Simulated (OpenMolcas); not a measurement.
# Os²⁺ among point charges: CASSCF and CASPT2 levels and susceptibility, part 2 of 2

How does a field of 6 point charges split the states of Os²⁺, and what χT follows?

OpenMolcas 26.06; ANO-RCC-VTZP, DKH2, active space 6 electrons in 5 orbitals (5d), orbitals: per spin and parity. Surroundings: 6 point charges of -0.85 e arranged as a tetragonal octahedron (D4h), 1.85 Å from the ion, with the axial distance 2.035 Å. The steps go on from the part before.

## Step 6: State interaction with spin-orbit coupling

The input, a.inp:

```
&RASSI
NrOfJobIphs=3 5 45 50
1 2 3 4 5
1 2 3 4 5 6 7 8 9 10 11 12 13 14 15 16 17 18 19 20 21 22 23 24 25 26 27
28 29 30 31 32 33 34 35 36 37 38 39 40 41 42 43 44 45
1 2 3 4 5 6 7 8 9 10 11 12 13 14 15 16 17 18 19 20 21 22 23 24 25 26 27
28 29 30 31 32 33 34 35 36 37 38 39 40 41 42 43 44 45 46 47 48 49 50
IphNames
JOB001
JOB002
JOB003
EJob
SpinOrbit
DIPRint=1.0
SOCoupling=1000.0
Subsets=2
Property=9
'ANGMOM' 1 'ANGMOM' 2 'ANGMOM' 3 'MLTPL  1' 1 'MLTPL  1' 2 'MLTPL  1' 3
'AMFI' 1 'AMFI' 2 'AMFI' 3
SOProperty=3
'ANGMOM' 1 'ANGMOM' 2 'ANGMOM' 3
```

Standard output:

```text
SPIN-FREE ENERGIES:
  (Shifted by EMIN (a.u.) =     -17239.6316623720)

 SF State       Relative EMIN(au)   Rel lowest level(eV)    D:o, cm**(-1)      L_eff

     1             0.0000000000        0.0000000000              0.0000         2.0
     2             0.0000000000        0.0000000000              0.0000         2.0
     3             0.0034333757        0.0934269119            753.5389         2.0
     4             0.0373201843        1.0155339510           8190.8337         2.0
     6             0.0382936851        1.0420242572           8404.4924         3.9
     7             0.0382936851        1.0420242572           8404.4924         3.9
    51             0.0438636689        1.1935912366           9626.9626         4.7
     8             0.0476697910        1.2971610956          10462.3098         3.8
     9             0.0496560209        1.3512091634          10898.2369         4.0
     5             0.0533065252        1.4505444467          11699.4300         2.0
    11             0.0639027427        1.7388822150          14025.0309         4.3
    10             0.0639027427        1.7388822150          14025.0309         4.3
    12             0.0717335907        1.9519704423          15743.7034         4.4
    52             0.0736579202        2.0043341179          16166.0449         5.2
    53             0.0736579202        2.0043341179          16166.0449         5.2
    13             0.0749808213        2.0403320904          16456.3881         4.4
    14             0.0749808213        2.0403320904          16456.3881         4.4
    54             0.0789813883        2.1491930633          17334.4111         5.2
    16             0.0833178005        2.2671928518          18286.1436         3.7
    15             0.0833178005        2.2671928518          18286.1436         3.7
    17             0.0843421162        2.2950658998          18510.9549         4.2
    18             0.0856573761        2.3308559450          18799.6210         4.6
    19             0.0890483682        2.4231295421          19543.8578         3.4
    20             0.0890483682        2.4231295421          19543.8578         3.4
    21             0.0891754655        2.4265880345          19571.7524         4.4
    22             0.0921209900        2.5067398413          20218.2203         3.3
    55             0.0950385128        2.5861296807          20858.5426         4.5
    56             0.1048072865        2.8519515556          23002.5406         5.7
    57             0.1048072865        2.8519515556          23002.5406         5.7
    23             0.1063182098        2.8930658711          23334.1499         2.6
    58             0.1077758915        2.9327314118          23654.0741         4.6
    25             0.1092246844        2.9721550759          23972.0474         3.2
    24             0.1092246844        2.9721550759          23972.0474         3.2
    59             0.1095325796        2.9805333292          24039.6225         4.9
    26             0.1096279747        2.9831291621          24060.5593         3.3
    60             0.1146119160        3.1187491134          25154.4080         4.6
    27             0.1167289320        3.1763560541          25619.0393         4.4
    28             0.1174502058        3.1959829156          25777.3406         3.8
    29             0.1174502058        3.1959829156          25777.3406         3.8
    61             0.1228429934        3.3427281422          26960.9207         4.4
Eigenvalues of complex Hamiltonian:
   -----------------------------------
  (Shifted by EMIN (a.u.) =     -17239.6316623720)

 SO State       Relative EMIN(au)   Rel lowest level(eV)    D:o, cm**(-1)     J-value

     1            -0.0211171420        0.0000000000              0.0000         3.1
     2            -0.0202591513        0.0233471139            188.3072         3.3
     3            -0.0194421375        0.0455791918            367.6210         3.6
     4            -0.0192647540        0.0504060443            406.5522         2.8
     5            -0.0192647540        0.0504060444            406.5522         2.8
     6            -0.0187424130        0.0646196666            521.1928         3.5
     7            -0.0187424130        0.0646196669            521.1928         3.5
     8            -0.0148652861        0.1701216640           1372.1238         1.8
     9            -0.0128687250        0.2244508597           1810.3183         1.7
    10            -0.0046174523        0.4489794273           3621.2633         2.3
    11            -0.0046174523        0.4489794278           3621.2633         2.3
    12            -0.0043206228        0.4570565696           3686.4098         1.8
    13            -0.0041832179        0.4607955474           3716.5667         2.7
    14            -0.0018294265        0.5248454745           4233.1642         1.8
    15            -0.0018294265        0.5248454744           4233.1642         1.8
    16             0.0167938570        1.0316108351           8320.5025         3.2
    17             0.0208717087        1.1425748319           9215.4875         2.5
    18             0.0231111434        1.2035129560           9706.9866         2.3
    19             0.0256449631        1.2724617012          10263.0958         2.9
    20             0.0256449631        1.2724617016          10263.0958         2.9
    21             0.0265146588        1.2961273276          10453.9719         2.5
    22             0.0292825328        1.3714450165          11061.4500         2.7
    23             0.0329010250        1.4699092061          11855.6173         3.1
    24             0.0329010250        1.4699092060          11855.6173         3.1
    25             0.0346283597        1.5169123759          12234.7234         3.2
    26             0.0355075372        1.5408360165          12427.6806         1.9
    27             0.0356128182        1.5437008585          12450.7871         2.8
    28             0.0356128182        1.5437008580          12450.7871         2.8
    29             0.0366372633        1.5715774300          12675.6268         2.0
    30             0.0397689430        1.6567947744          13362.9510         2.8
    31             0.0446990364        1.7909494516          14444.9815         1.8
    32             0.0470699644        1.8554656883          14965.3400         2.4
    33             0.0471740200        1.8582971859          14988.1776         3.6
    34             0.0471740200        1.8582971862          14988.1776         3.6
    35             0.0477111153        1.8729122919          15106.0564         3.1
    36             0.0483998464        1.8916536203          15257.2154         2.7
    37             0.0483998464        1.8916536202          15257.2154         2.7
    38             0.0487710310        1.9017540673          15338.6810         3.0
    39             0.0522868833        1.9974252822          16110.3214         3.2
    40             0.0543926908        2.0547272238          16572.4927         4.1
    41             0.0543926908        2.0547272252          16572.4927         4.1
Weights of the five most important spin-orbit-free states for each spin-orbit state.

 SO State  Total energy (au)           Spin-free states, spin, and weights
 -------------------------------------------------------------------------------------------------------
    1        -0.021117       1 2.0  0.3630    2 2.0  0.3630    6 1.0  0.0612    7 1.0  0.0612    9 1.0  0.0502
    2        -0.020259       2 2.0  0.3569    1 2.0  0.3569    3 2.0  0.1523   26 1.0  0.0276    4 2.0  0.0273
    3        -0.019442       1 2.0  0.3076    2 2.0  0.3076    8 1.0  0.1024    4 2.0  0.0919   51 0.0  0.0461
    4        -0.019265       1 2.0  0.3488    2 2.0  0.3180    3 2.0  0.2315   26 1.0  0.0256    9 1.0  0.0162
    5        -0.019265       2 2.0  0.3488    1 2.0  0.3180    3 2.0  0.2315   26 1.0  0.0256    9 1.0  0.0162
    6        -0.018742       2 2.0  0.4697    1 2.0  0.2389    4 2.0  0.0757    7 1.0  0.0651    9 1.0  0.0281
    7        -0.018742       1 2.0  0.4697    2 2.0  0.2389    4 2.0  0.0757    6 1.0  0.0651    9 1.0  0.0281
    8        -0.014865       3 2.0  0.7163    5 2.0  0.0517    6 1.0  0.0433    7 1.0  0.0433   51 0.0  0.0296
    9        -0.012869       3 2.0  0.7872    5 2.0  0.0629   11 1.0  0.0258   10 1.0  0.0258    6 1.0  0.0129
   10        -0.004617       2 2.0  0.4404    1 2.0  0.3241    8 1.0  0.0811    6 1.0  0.0525    3 2.0  0.0303
   11        -0.004617       1 2.0  0.4404    2 2.0  0.3241    8 1.0  0.0811    7 1.0  0.0525    3 2.0  0.0303
   12        -0.004321       3 2.0  0.6517    6 1.0  0.0915    7 1.0  0.0915    1 2.0  0.0359    2 2.0  0.0359
```

Time for these steps: 63 s (1 thread, shared host).

Spin-free states, with their symmetry labels:

```
state  degeneracy  E (cm-1)  free-ion L (%)
   5E           2         0         D (100)
  5B2           1       754         D (100)
  5A1           1      8191         D (100)
   3E           2      8404          H (48)
  1A1           1      9627          G (52)
  3A2           1     10462          H (45)
  3B2           1     10898          G (37)
  5B1           1     11699         D (100)
   3E           2     14025          H (59)
  3A2           1     15744          H (68)
   1E           2     16166          I (60)
   3E           2     16456          H (60)
  1A2           1     17334          I (59)
   3E           2     18286          G (48)
  3B1           1     18511          G (48)
  3B2           1     18800          H (57)
   3E           2     19544          G (39)
  3A1           1     19572          H (56)
  3A2           1     20218          G (43)
  1B2           1     20859          I (46)
   1E           2     23003          I (90)
  3B2           1     23334          F (56)
  1B1           1     23654          G (65)
   3E           2     23972          F (56)
```

With spin-orbit coupling:

```json
{"E (cm-1)": "0.0", "Degeneracy": "1", "Label": "B1", "2S+1": "5", "g": ""}
{"E (cm-1)": "188.3", "Degeneracy": "1", "Label": "B2", "2S+1": "5", "g": ""}
{"E (cm-1)": "367.6", "Degeneracy": "1", "Label": "A1", "2S+1": "5", "g": ""}
{"E (cm-1)": "406.6", "Degeneracy": "2", "Label": "E", "2S+1": "5", "g": "0.00 0.00 8.38"}
{"E (cm-1)": "521.2", "Degeneracy": "2", "Label": "E", "2S+1": "5", "g": "0.00 0.00 1.88"}
{"E (cm-1)": "1372", "Degeneracy": "1", "Label": "A1", "2S+1": "5", "g": ""}
{"E (cm-1)": "1810", "Degeneracy": "1", "Label": "A2", "2S+1": "5", "g": ""}
{"E (cm-1)": "3621", "Degeneracy": "2", "Label": "E", "2S+1": "5", "g": "0.00 0.00 4.12"}
{"E (cm-1)": "3686", "Degeneracy": "1", "Label": "B2", "2S+1": "5", "g": ""}
{"E (cm-1)": "3717", "Degeneracy": "1", "Label": "A2", "2S+1": "5", "g": ""}
{"E (cm-1)": "4233", "Degeneracy": "2", "Label": "E", "2S+1": "5", "g": "0.00 0.00 4.36"}
{"E (cm-1)": "8321", "Degeneracy": "1", "Label": "A1", "2S+1": "1", "g": ""}
{"E (cm-1)": "9215", "Degeneracy": "1", "Label": "B1", "2S+1": "3", "g": ""}
{"E (cm-1)": "9707", "Degeneracy": "1", "Label": "B2", "2S+1": "5", "g": ""}
{"E (cm-1)": "10263", "Degeneracy": "2", "Label": "E", "2S+1": "5", "g": "0.00 0.00 1.98"}
{"E (cm-1)": "10454", "Degeneracy": "1", "Label": "A1", "2S+1": "5", "g": ""}
{"E (cm-1)": "11061", "Degeneracy": "1", "Label": "B1", "2S+1": "5", "g": ""}
{"E (cm-1)": "11856", "Degeneracy": "2", "Label": "E", "2S+1": "5", "g": "0.00 0.00 1.98"}
{"E (cm-1)": "12235", "Degeneracy": "1", "Label": "A1", "2S+1": "3", "g": ""}
{"E (cm-1)": "12428", "Degeneracy": "1", "Label": "B2", "2S+1": "3", "g": ""}
{"E (cm-1)": "12451", "Degeneracy": "2", "Label": "E", "2S+1": "3", "g": "0.00 0.00 0.80"}
{"E (cm-1)": "12676", "Degeneracy": "1", "Label": "A2", "2S+1": "3", "g": ""}
{"E (cm-1)": "13363", "Degeneracy": "1", "Label": "B1", "2S+1": "5", "g": ""}
{"E (cm-1)": "14445", "Degeneracy": "1", "Label": "A1", "2S+1": "5", "g": ""}
```

The table of states holds 24 of 76 computed; the rest, higher up, is left out. Principal g values are given for doublets only; a zero marks a field direction without first-order Zeeman splitting.

Powder χT (cm³ K/mol): 0.03 at 2 K, 0.08 at 5 K, 0.17 at 10 K, 0.33 at 20 K, 0.83 at 50 K, 1.65 at 100 K, 2.39 at 150 K, 2.97 at 200 K, 3.35 at 250 K, 3.61 at 300 K.

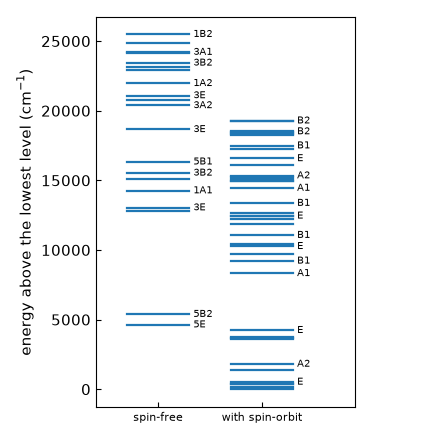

The states in the field without (left) and with (right) spin-orbit coupling.

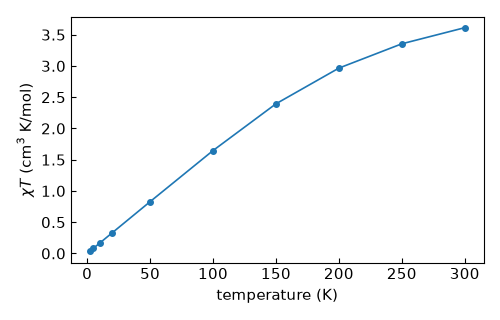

χT against temperature.

Orbitals of the lowest block (energies include the constant potential of the surroundings):

| shell | space | energy (hartree) | mean occupation | ⟨r²⟩ (bohr²) |
| --- | --- | --- | --- | --- |
| 1s | inactive | -2723.0273 | 2.000 | 0.000402 |
| 2s | inactive | -479.3017 | 2.000 | 0.00656 |
| 2p | inactive | -419.1284 | 6.000 | 0.00546 |
| 3s | inactive | -113.3464 | 2.000 | 0.0428 |
| 3p | inactive | -95.2477 | 6.000 | 0.0435 |
| 3d | inactive | -74.0960 | 10.000 | 0.0364 |
| 4s | inactive | -24.5714 | 2.000 | 0.211 |
| 4p | inactive | -18.4949 | 6.000 | 0.239 |
| 4d | inactive | -10.6210 | 10.000 | 0.276 |
| 4f | inactive | -1.8550 | 14.000 | 0.371 |
| 5s | inactive | -3.1967 | 2.000 | 1.18 |
| 5p | inactive | -1.5337 | 6.000 | 1.56 |
| 5d | RAS2 |  | 6.000 | 3.47 |

## Step 7: CASPT2: IPEA 0.25, imaginary shift 0.1 (closed shells correlated: 5s 5p)

The input, a.inp:

```
>>> COPY JOB001 $Project.JobIph
&CASPT2
Multistate=5 1 2 3 4 5
NoMult
Frozen=14 16
IPEA=0.25
Imaginary=0.1
MaxIter=60
WThr=0.0 0.3 0.05
PrWF=0.5
NoMix
>>> COPY JOB002 $Project.JobIph
&CASPT2
Multistate=45 1 2 3 4 5 6 7 8 9 10 11 12 13 14 15 16 17 18 19 20 21 22
23 24 25 26 27 28 29 30 31 32 33 34 35 36 37 38 39 40 41 42 43 44 45
NoMult
Frozen=14 16
IPEA=0.25
Imaginary=0.1
MaxIter=60
WThr=0.0 0.3 0.05
PrWF=0.5
NoMix
>>> COPY JOB003 $Project.JobIph
&CASPT2
Multistate=50 1 2 3 4 5 6 7 8 9 10 11 12 13 14 15 16 17 18 19 20 21 22
23 24 25 26 27 28 29 30 31 32 33 34 35 36 37 38 39 40 41 42 43 44 45 46
47 48 49 50
NoMult
Frozen=14 16
IPEA=0.25
Imaginary=0.1
MaxIter=60
WThr=0.0 0.3 0.05
PrWF=0.5
NoMix
```

Started as:

```sh
> OMP_NUM_THREADS=1 MOLCAS_MEM=1689 MOLCAS_PROJECT=a pymolcas a.inp > a.log
```

Standard output (excerpt; [...] marks lines left out):

```text
[...]
      Active orbitals                            5   0
[...]
      E2 (Variational):          -0.3593656204
      Total energy:          -17239.9910279924
[...]
::    CASPT2 Root  1     Total energy: -17239.99102799
::    CASPT2 Root  2     Total energy: -17239.99101566
[...]
::    CASPT2 Root 27     Total energy: -17239.84016043
::    CASPT2 Root 28     Total energy: -17239.83515813
::    CASPT2 Root 29     Total energy: -17239.83122904
::    CASPT2 Root 30     Total energy: -17239.83122903
```

Time for this run: 63 s (1 thread, shared host).

SS-CASPT2: lowest energy less the reference's lowest, -0.3594 hartree; reference weights 0.910 to 0.936.

States without spin-orbit coupling:

```
state  degeneracy  E (cm-1)  free-ion L (%)
   5E           2         0         D (100)
  5B2           1      1011         D (100)
   3E           2      7081          H (48)
  1A1           1      7819          G (52)
  3B2           1      8780          G (37)
  5A1           1      8867         D (100)
  3A2           1      9434          H (45)
  5B1           1     12520         D (100)
   3E           2     12670          H (59)
   1E           2     13690          I (60)
  3A2           1     14608          H (68)
   3E           2     14958          H (60)
  1A2           1     15459          I (59)
   3E           2     15906          G (48)
  3B1           1     16373          G (48)
   3E           2     16718          G (39)
  3B2           1     17018          H (57)
  1B2           1     17238          I (46)
  3A1           1     17529          H (56)
  3A2           1     17704          G (43)
  3B2           1     19793          F (56)
  1B1           1     20629          G (65)
   1E           2     20632          I (90)
   3E           2     20948          F (56)
```

With spin-orbit coupling:

```
E (cm-1)  Degeneracy  Label  2S+1               g
       0           1     B1     5                
     380           1     A1     5                
     460           1     B2     5                
     600           2      E     5  0.00 0.00 3.03
     770           2      E     5  0.00 0.00 3.43
    1580           1     A1     5                
    2200           1     A2     5                
    3710           2      E     5  0.00 0.00 3.70
    3740           1     B2     5                
    4000           1     A2     5                
    4670           2      E     5  0.00 0.00 3.81
    7680           1     A1     1                
    8710           1     B1     3                
    9480           2      E     3  0.00 0.00 0.73
    9610           1     B2     5                
   10470           1     A1     3                
   10610           1     B1     3                
   11650           1     A2     3                
   11730           2      E     3  0.00 0.00 1.41
   11770           1     A1     3                
   12110           2      E     5  0.00 0.00 2.76
   12290           1     B2     3                
   12990           1     B1     3                
   14020           2      E     3  0.00 0.00 3.10
```

Powder χT (cm³ K/mol): 0.02 at 2 K, 0.05 at 5 K, 0.10 at 10 K, 0.21 at 20 K, 0.51 at 50 K, 1.03 at 100 K, 1.56 at 150 K, 2.07 at 200 K, 2.50 at 250 K, 2.85 at 300 K.

## Step 8: The methods side by side

A. CASSCF
B. SS-CASPT2, IPEA 0.25, imaginary shift 0.1 (closed shells correlated: 5s 5p)

| method | ground state | first state of that spin (cm-1) | first gap with spin-orbit (cm-1) | χT at 300 K |
| --- | --- | --- | --- | --- |
| A | 5E | 5B2 753.5 | 188.3 | 3.61 |
| B | 5E | 5B2 1011 | 384.5 | 2.85 |

## Step 9: What came out

The summary covers parts 1 to 2.

| quantity | value |
| --- | --- |
| method | SS-CASPT2, IPEA 0.25, imaginary shift 0.1 (closed shells correlated: 5s 5p) |
| spin-free ground state | 5E, 2-fold in its orbital part |
| first state of the same spin within the active space | 5B2 at 1010 cm⁻¹ |
| lowest level | 1-fold B1 |
| next level | 384.5 cm⁻¹ |
| χT at 300 K | 2.85 cm³ K/mol |
| effective moment at 300 K | 4.77 μB |

Cost by method:

| method | time of its own steps | time with the reference |
| --- | --- | --- |
| A. CASSCF | 63 s | 63 s |
| B. SS-CASPT2, IPEA 0.25, imaginary shift 0.1, +5s 5p | 63 s | 2.1 min |

Times are of one thread on a shared host.

**Reading.** The spin-free ground state (5E) comes to 100 % from free-ion D terms and keeps the highest spin of the shell. χT at 300 K is 2.85, against 3.01 cm³ K/mol for the spin alone; near agreement at one temperature doesn't show that the orbital moment is quenched. An active space of the d shell alone favours high spin; real ions in strong fields can be low spin. The field of point charges can differ much from that of real complexes. With metal d orbitals alone active, the gaps between spin states are rough; where two lie within a few thousand cm-1, their order is open. Point charges carry no covalency, so the field is a model and not that of real ligands.

Time and hardware: two timed runs behind this took 63 s of wall time each, on one thread (processor not recorded).
